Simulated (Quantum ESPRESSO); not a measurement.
# Counting the atoms in a cell of Pt

Pt in the cubic space group Fm3̄m, a = 3.962 Å. Cell and atoms were relaxed with PBE in Quantum ESPRESSO.

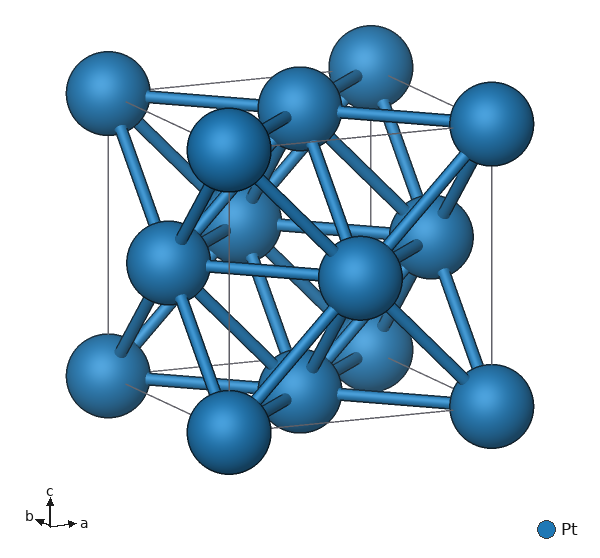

The picture shows more atoms than one cell owns: a corner is shared by eight cells, an edge by four and a face by two. That gives:

```
element        place  drawn  share of each  atoms
     Pt  at a corner      8            1/8      1
     Pt    on a face      6            1/2      3
```

So the cell holds 4 Pt.

Its volume is 62.19 Å³ and the atoms in it weigh 780.34 u, so the density is 780.34 × 1.6605 / 62.19 = 20.83 g/cm³.

Measured cost: 8 s on 8 MPI ranks of Arm Neoverse V1, shared host (Quantum ESPRESSO's pw.x, cell relaxation, PBE, Pt, 1 atom, k-mesh 14×14×14, cutoff 612.3 eV).

[This study's Quantum ESPRESSO runs used version 7.5.]
